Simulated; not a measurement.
# Cost against accuracy in the optics of Ta

Aim: to see which settings the spectrum of Ta depends on, and what each costs.

Program: an electronic-structure code. Level of theory: DFT, PBE, plane-wave PAW, default files, scalar-relativistic, independent-particle optical response without local fields. Results are calculated unless marked as measured.

## (1) Starting point

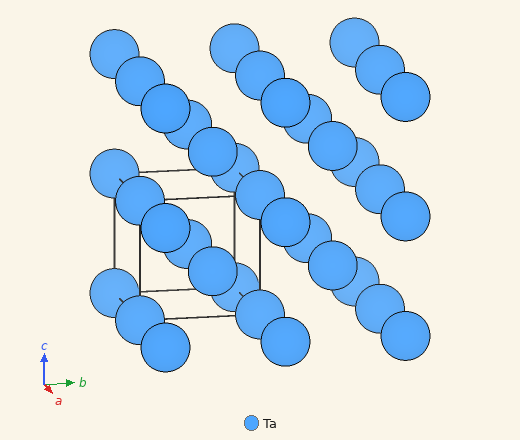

The starting structure, seen slightly off an axis (tantalum blue). 2×2×2 cells are drawn. This picture shows the conventional cell, with its axes. Some periodic images of atoms are drawn too.

Coordinates:

```cif
data_structure
_symmetry_space_group_name_H-M 'P 1'
_symmetry_Int_Tables_number 1
_cell_length_a 2.8601
_cell_length_b 2.8601
_cell_length_c 2.8601
_cell_angle_alpha 109.471
_cell_angle_beta 109.471
_cell_angle_gamma 109.471
_cell_volume 18.01
loop_
_atom_site_label
_atom_site_type_symbol
_atom_site_fract_x
_atom_site_fract_y
_atom_site_fract_z
_atom_site_occupancy
Ta1 Ta 0.00000 0.00000 0.00000 1
```

## (2) Spectrum

The spectrum is a sum over vertical transitions between filled and empty bands at the fixed density, so many empty bands are needed.

Contents of input.yaml:

```yaml
crystal:
  lattice:
    - [-1.65128, 1.65128, 1.65128]
    - [1.65128, -1.65128, 1.65128]
    - [1.65128, 1.65128, -1.65128]
  atoms:
    - { symbol: Ta, position: [0.0, 0.0, 0.0] }
kpoints:
  mp_grid: { grid: [12, 12, 12] }
scf:
  occupations: { method: fermi_dirac, width: 0.05 }
hamiltonian:
  xc: pbe
  pseudopotentials: { kind: paw }
output:
  optics:
    e_range: [0, 20]
    de: 0.05
    sigma: 0.1
    drude_damping: 0.05
    nscf_kmesh: { grid: [14, 14, 14] }
    bands: { spectra_wanted_up_to: 20 }
```

Launch:

```console
$ dft run input.yaml --threads 4 --pin off --max-ram 8192MiB --backend cpu --events-out ev --progress --plain --runs-dir out
```

Numbers of over 12 decimals in the logs are rounded to 6 here.

The program printed:

```text
[...]
Crystal: 1 atoms, lattice volume = 18.010 Å³
Basis set: ecut = 420 eV, 369 PW (Γ)
Bands: 11, of which v1, the nominal top of the filled ones, is band 7 counted from 1 (6 counted from 0)
[...]
Space group: Im-3m (ITA 229), of the structure as read, at distance tolerance 2.6e-5 Å
k-points: 72 of 1728
[...]
SCF 1 converged in 7 iterations: F = -9932.247565 eV  dr2 = 6.55e-13
[...]
SCF converged after 7 iterations
Free energy (F): -9932.247565 eV
[...]
Fermi energy:    18.628385 eV
[...]
(head of the table of spectra)
# intraband_term = drude
# n_periodic_directions = 3
# eps1_interband_at_0(xx yy zz xy xz yz) = 72.028134 72.028134 72.028134 -0.000000 -0.000000 0.000000
# eps1_interband_at_0_completed(xx yy zz) = 72.060917 72.060917 72.060917
# k_sum = mesh_cells
# eps2_relative_error = 0.0024
# drude_weight_relative_error = 0.0044
# eps1_interband_at_0_relative_error = 0.0037
# f_sum_interband_n_eff(xx yy zz) = 10.931454 10.931454 10.931454
# f_sum_interband_n_eff_momentum_only(xx yy zz) = 8.153753 8.153753 8.153753
# fermi_ev = 18.642781
# fermi_mp_grid = 14 14 14
# fermi_mp_shift = 0 0 0
# occupation_method = fermi_dirac
# smearing_width_ev = 5e-2
# drude_damping_ev = 5e-2
# drude_plasma_energy_squared_ev2(xx yy zz xy xz yz) = 78.189705 78.189705 78.189705 0.000000 0.000000 -0.000000
# drude_plasma_energy_ev(xx yy zz) = 8.842494 8.842494 8.842494
# f_sum_intraband_n_eff(xx yy zz) = 1.021309 1.021309 1.021309
# f_sum_n_eff(xx yy zz) = 11.952762 11.952762 11.952762 of n_electrons = 13.000000
```

Run time: 4.6 s. Hardware: 4 threads of Arm Neoverse V2, shared host; peak memory 0.78 GiB; 16 s of CPU time.

Numbers from this step:

```
main peak of the optical conductivity above 1 eV, first axis : 5.276 eV
Drude plasma energy, first axis                              : 8.842 eV
bands summed                                                 : 19
spectra valid up to                                          : 28.82 eV
program's estimate of the k-sum error in Im epsilon          : 0.24 %
electrons in the f-sum                                       : 11.95
```

The Im ε, any direction has structure finer than the step of the table below, so its rows give means over 2 eV, whole bins alone (the curve runs from 0.3 to 20 eV). Peaks (eV: height): 3.2: 17.5, 5.2: 27.5.

Im ε, any direction against photon energy; means over each step:

| photon energy (eV) | Im ε, any direction |
| --- | --- |
| 2 | 10.9 |
| 4 | 15.1 |
| 6 | 12.9 |
| 8 | 3.73 |
| 10 | 3.50 |
| 12 | 2.22 |
| 14 | 2.17 |
| 16 | 1.60 |
| 18 | 0.565 |

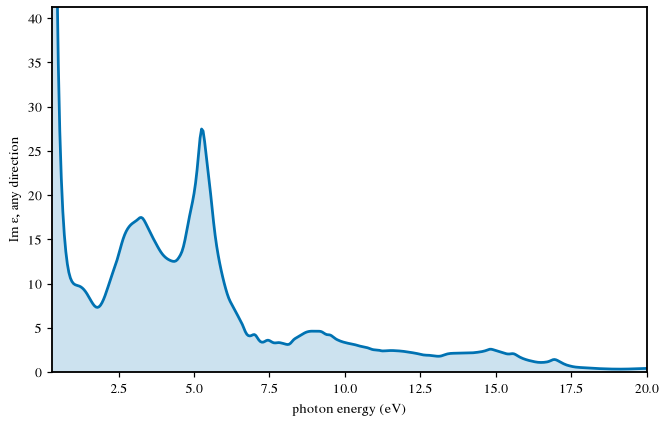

Im ε, any direction, plotted against photon energy.

## (3) Functional LDA

The cell stays as it is, so only the potential changes with the functional.

This step: DFT, LDA, plane-wave PAW, default files, scalar-relativistic, independent-particle optical response without local fields.

input.yaml, as its differences from that of step 2:

```diff
@@ -12,3 +12,3 @@
 hamiltonian:
-  xc: pbe
+  xc: lda
   pseudopotentials: { kind: paw }
```

The program printed:

```text
[...]
Crystal: 1 atoms, lattice volume = 18.010 Å³
Basis set: ecut = 420 eV, 369 PW (Γ)
Bands: 11, of which v1, the nominal top of the filled ones, is band 7 counted from 1 (6 counted from 0)
[...]
k-points: 72 of 1728
[...]
SCF 1 converged in 7 iterations: F = -9682.589925 eV  dr2 = 7.72e-13
[...]
SCF converged after 7 iterations
Free energy (F): -9682.589925 eV
[...]
Fermi energy:    18.295583 eV
[...]
(head of the table of spectra)
# intraband_term = drude
# n_periodic_directions = 3
[...]
# eps1_interband_at_0_completed(xx yy zz) = 74.333515 74.333515 74.333515
# k_sum = mesh_cells
# eps2_relative_error = 0.0024
# drude_weight_relative_error = 0.0032
# eps1_interband_at_0_relative_error = 0.0037
# f_sum_interband_n_eff(xx yy zz) = 10.905074 10.905074 10.905074
# f_sum_interband_n_eff_momentum_only(xx yy zz) = 8.128787 8.128787 8.128787
# fermi_ev = 18.295889
# fermi_mp_grid = 14 14 14
# fermi_mp_shift = 0 0 0
# occupation_method = fermi_dirac
# smearing_width_ev = 5e-2
# drude_damping_ev = 5e-2
[...]
# drude_plasma_energy_ev(xx yy zz) = 8.945180 8.945180 8.945180
# f_sum_intraband_n_eff(xx yy zz) = 1.045167 1.045167 1.045167
# f_sum_n_eff(xx yy zz) = 11.950241 11.950241 11.950241 of n_electrons = 13.000000
```

The job ended after 4.8 s (4 threads; peak memory 0.78 GiB).

Numbers from this step:

```
main peak of the optical conductivity above 1 eV, first axis : 5.172 eV
Drude plasma energy, first axis                              : 8.945 eV
spectra valid up to                                          : 28.77 eV
```

The Im ε has structure finer than the step of the table below, so its rows give means over 1 eV, whole bins alone (the curve runs from 0.3 to 20 eV). Peaks (eV: height): base run 3.2: 17.5, 5.2: 27.5; functional LDA 3.1: 18.1, 5.2: 28.5.

The runs together. Table of Im ε by photon energy; means over each step:

| photon energy (eV) | base run | functional LDA |
| --- | --- | --- |
| 1 | 12.9 | 13.3 |
| 2 | 9.19 | 10.3 |
| 3 | 16.3 | 17.1 |
| 4 | 13.6 | 13.7 |
| 5 | 20.3 | 21.4 |
| 6 | 11.3 | 10.2 |
| 7 | 4.14 | 3.97 |
| 8 | 3.41 | 3.59 |
| 9 | 4.45 | 4.43 |
| 10 | 3.42 | 3.23 |
| 11 | 2.57 | 2.43 |
| 12 | 2.28 | 2.17 |
| 13 | 1.90 | 1.72 |
| 14 | 2.16 | 2.02 |
| 15 | 2.32 | 2.28 |
| 16 | 1.49 | 1.56 |
| 17 | 1.09 | 1.13 |
| 18 | 0.475 | 0.496 |
| 19 | 0.338 | 0.340 |

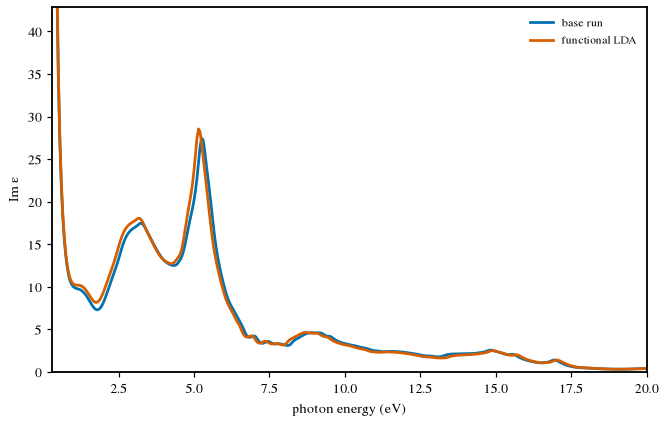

Im ε against photon energy.

The conductivity's main peak above 1 eV goes from 5.28 to 5.17 eV and the Drude plasma energy along the first axis goes from 8.84 to 8.95 eV, at about the same cost.

## (4) Functional r2SCAN

r2SCAN is a meta-GGA; through the kinetic-energy density it tends to open gaps somewhat over a GGA.

This step: DFT, r2SCAN, plane-wave PAW, default files, scalar-relativistic, independent-particle optical response without local fields.

input.yaml, as its differences from that of step 3:

```diff
@@ -12,3 +12,3 @@
 hamiltonian:
-  xc: lda
+  xc: r2scan
   pseudopotentials: { kind: paw }
```

The program printed:

```text
[...]
Crystal: 1 atoms, lattice volume = 18.010 Å³
Basis set: ecut = 500 eV, 459 PW (Γ), exchange–correlation on 96×96×96 points (64 copies of the dense FFT grid, shifted against one another)
Bands: 11, of which v1, the nominal top of the filled ones, is band 7 counted from 1 (6 counted from 0)
[...]
k-points: 72 of 1728
[...]
SCF 1 converged in 9 iterations: F = -9944.314203 eV  dr2 = 2.46e-12
[...]
SCF converged after 9 iterations
Free energy (F): -9944.314203 eV
[...]
Fermi energy:    18.447577 eV
[...]
(head of the table of spectra)
# intraband_term = drude
# n_periodic_directions = 3
[...]
# eps1_interband_at_0_completed(xx yy zz) = 68.465196 68.465196 68.465196
# k_sum = mesh_cells
# eps2_relative_error = 0.0025
# drude_weight_relative_error = 0.0053
# eps1_interband_at_0_relative_error = 0.0037
# f_sum_interband_n_eff(xx yy zz) = 11.412173 11.412173 11.412173
# f_sum_interband_n_eff_momentum_only(xx yy zz) = 7.877363 7.877363 7.877363
# fermi_ev = 18.479427
# fermi_mp_grid = 14 14 14
# fermi_mp_shift = 0 0 0
# occupation_method = fermi_dirac
# smearing_width_ev = 5e-2
# drude_damping_ev = 5e-2
[...]
# drude_plasma_energy_ev(xx yy zz) = 8.855024 8.855024 8.855024
# f_sum_intraband_n_eff(xx yy zz) = 1.024205 1.024205 1.024205
# f_sum_n_eff(xx yy zz) = 12.436378 12.436378 12.436378 of n_electrons = 13.000000
```

Wall time 7.8 s (4 threads); peak memory 0.82 GiB; 27 s of CPU time.

This step gave:

- main peak of the optical conductivity above 1 eV, first axis: 5.665 eV
- Drude plasma energy, first axis: 8.855 eV
- spectra valid up to: 30.30 eV
- program's estimate of the k-sum error in Im epsilon: 0.25 %
- electrons in the f-sum: 12.44

The Im ε has structure finer than the step of the table below, so its rows give means over 2 eV, whole bins alone (the curve runs from 0.3 to 20 eV). Peaks (eV: height): base run 3.2: 17.5, 5.2: 27.5; functional r2SCAN 3.5: 15.9, 5.7: 24.9.

The runs together. Table of Im ε by photon energy; means over each step:

| photon energy (eV) | base run | functional r2SCAN |
| --- | --- | --- |
| 2 | 10.9 | 8.73 |
| 4 | 15.1 | 13.7 |
| 6 | 12.9 | 14.4 |
| 8 | 3.73 | 3.38 |
| 10 | 3.50 | 3.80 |
| 12 | 2.22 | 2.59 |
| 14 | 2.17 | 2.11 |
| 16 | 1.60 | 2.00 |
| 18 | 0.565 | 0.836 |

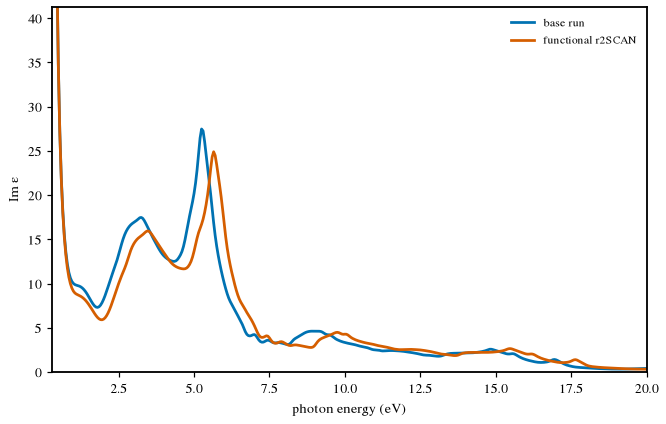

Im ε against photon energy.

The conductivity's main peak above 1 eV goes from 5.28 to 5.67 eV and the Drude plasma energy along the first axis hardly moves (8.842 to 8.855 eV), at 1.7 times the base run's time.

## (5) Spin-orbit coupling

Does spin-orbit coupling matter here? It needs spinor wave functions, so it costs several times more.

This step: DFT, PBE, plane-wave PAW, default files, with spin-orbit coupling, independent-particle optical response without local fields.

input.yaml, as its differences from that of step 4:

```diff
@@ -12,4 +12,7 @@
 hamiltonian:
-  xc: r2scan
-  pseudopotentials: { kind: paw }
+  xc: pbe
+  pseudopotentials: { kind: paw_fr }
+magnetization:
+  noncollinear: true
+  spin_orbit: true
 output:
```

The program printed:

```text
[...]
Crystal: 1 atoms, lattice volume = 18.010 Å³
Basis set: ecut = 420 eV, 369 PW (Γ)
Bands: 22, of which v1, the nominal top of the filled ones, is band 13 counted from 1 (12 counted from 0)
[...]
k-points: 72 of 1728
[...]
SCF 1 converged in 8 iterations: F = -9954.809038 eV  dr2 = 1.14e-12
[...]
SCF converged after 8 iterations
Magnetization: |M| = 0.0000 μB,  M = (+0.0000, +0.0000, +0.0000) μB
[...]
Free energy (F): -9954.809038 eV
[...]
Fermi energy:    18.596809 eV
[...]
(head of the table of spectra)
# intraband_term = drude
# n_periodic_directions = 3
[...]
# eps1_interband_at_0_completed(xx yy zz) = 82.138010 82.138010 82.138010
# k_sum = mesh_cells
# eps2_relative_error = 0.0022
# drude_weight_relative_error = 0.0041
# eps1_interband_at_0_relative_error = 0.0037
# f_sum_interband_n_eff(xx yy zz) = 10.969351 10.969351 10.969351
# f_sum_interband_n_eff_momentum_only(xx yy zz) = 8.209790 8.209790 8.209790
# fermi_ev = 18.613228
# fermi_mp_grid = 14 14 14
# fermi_mp_shift = 0 0 0
# occupation_method = fermi_dirac
# smearing_width_ev = 5e-2
# drude_damping_ev = 5e-2
[...]
# drude_plasma_energy_ev(xx yy zz) = 8.664494 8.664494 8.664494
# f_sum_intraband_n_eff(xx yy zz) = 0.980605 0.980605 0.980605
# f_sum_n_eff(xx yy zz) = 11.949955 11.949955 11.949955 of n_electrons = 13.000000
```

Elapsed: 28 s, on 4 threads; peak memory 1.2 GiB.

Numbers from this step:

```
main peak of the optical conductivity above 1 eV, first axis : 5.327 eV
Drude plasma energy, first axis                              : 8.664 eV
bands summed                                                 : 38
spectra valid up to                                          : 28.79 eV
program's estimate of the k-sum error in Im epsilon          : 0.22 %
electrons in the f-sum                                       : 11.95
```

The Im ε has structure finer than the step of the table below, so its rows give means over 1 eV, whole bins alone (the curve runs from 0.3 to 20 eV). Peaks (eV: height): base run 3.2: 17.5, 5.2: 27.5; spin-orbit coupling 3.3: 17.5, 5.3: 26.9.

The runs together. The Im ε by photon energy; means over each step:

| photon energy (eV) | base run | spin-orbit coupling |
| --- | --- | --- |
| 1 | 12.9 | 13.0 |
| 2 | 9.19 | 8.79 |
| 3 | 16.3 | 16.1 |
| 4 | 13.6 | 13.9 |
| 5 | 20.3 | 19.1 |
| 6 | 11.3 | 12.0 |
| 7 | 4.14 | 4.33 |
| 8 | 3.41 | 3.49 |
| 9 | 4.45 | 4.35 |
| 10 | 3.42 | 3.44 |
| 11 | 2.57 | 2.63 |
| 12 | 2.28 | 2.32 |
| 13 | 1.90 | 1.95 |
| 14 | 2.16 | 2.16 |
| 15 | 2.32 | 2.27 |
| 16 | 1.49 | 1.43 |
| 17 | 1.09 | 1.11 |
| 18 | 0.475 | 0.537 |
| 19 | 0.338 | 0.361 |

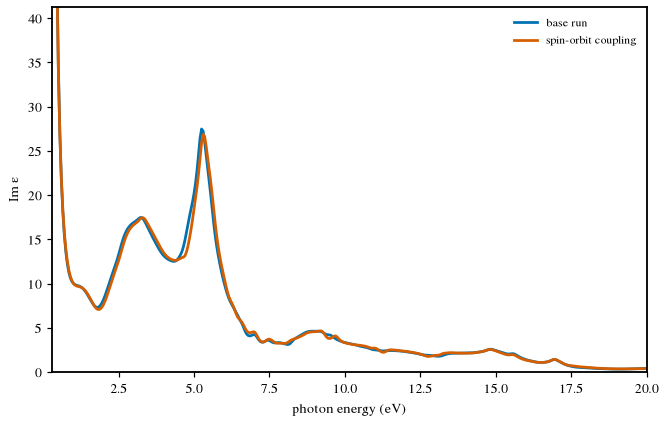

Im ε, plotted against photon energy.

The conductivity's main peak above 1 eV goes from 5.28 to 5.33 eV and the Drude plasma energy along the first axis goes from 8.84 to 8.66 eV, at 6.1 times the base run's time.

## (6) Runs side by side

Times are for 4 threads of Arm Neoverse V2, shared host. The runs compared:

| no. | run | Drude plasma energy, first axis (eV) | main peak of the optical conductivity above 1 eV, first axis (eV) | time | memory (GiB) |
| --- | --- | --- | --- | --- | --- |
| 1 | spectrum | 8.842 | 5.276 | 4.6 s | 0.78 |
| 2 | functional LDA | 8.945 | 5.172 | 4.8 s | 0.78 |
| 3 | functional r2SCAN | 8.855 | 5.665 | 7.8 s | 0.82 |
| 4 | spin-orbit coupling | 8.664 | 5.327 | 28 s | 1.2 |

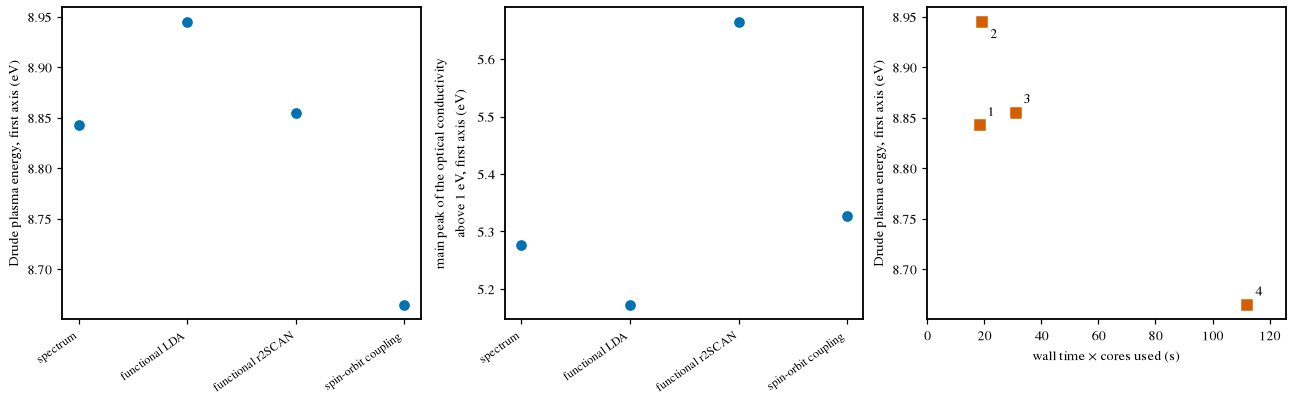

The series as plots; the last panel sets the first result against cost, with the runs numbered as in the table.

## (7) Results

| Property | Result |
| --- | --- |
| main peak of the optical conductivity above 1 eV, first axis | 5.28 eV |
| Drude plasma energy, first axis | 8.84 eV |

In words: The Drude plasma energy along the first axis moves most in “spin-orbit coupling” (-2 %) and “functional LDA” (+1 %). It changes by under 1 % in “functional r2SCAN”. Along x the bare Drude plasma energy is 8.8 eV; Re ε first rises through zero at 2.05 eV, far lower, because interband transitions screen the carriers. Im ε is 8.6 there, so the loss peak at that energy is weak. Across the runs of step 6 the Drude plasma energy, first axis runs from 8.66 eV (spin-orbit coupling) to 8.95 eV (functional LDA), while the wall time spans a factor of 6.1. In the base run ε includes the program's bounded estimate of what the bands above those summed add. The carriers' damping of 0.05 eV is typed, not computed; at 0.8 eV the carriers give 62 % of Im ε along the first axis; the rest comes from the sum over bands, which at low energy also holds close bands and the noise of the mesh. Spin-orbit coupling is left out of the base run although heavy atoms are present. The Fermi-Dirac width of 0.05 eV acts as an electron temperature of 580 K in the carriers' term.

[Logs are printed without paths, hosts, clocks, repeated set-up lines and the standing remarks that a program may print on its own settings, such as how far it seeks lower states.]

[Hosts, paths, dates, database ids (printed as entryN), source tags and the programs' standing remarks are cut or masked in the printed files.]
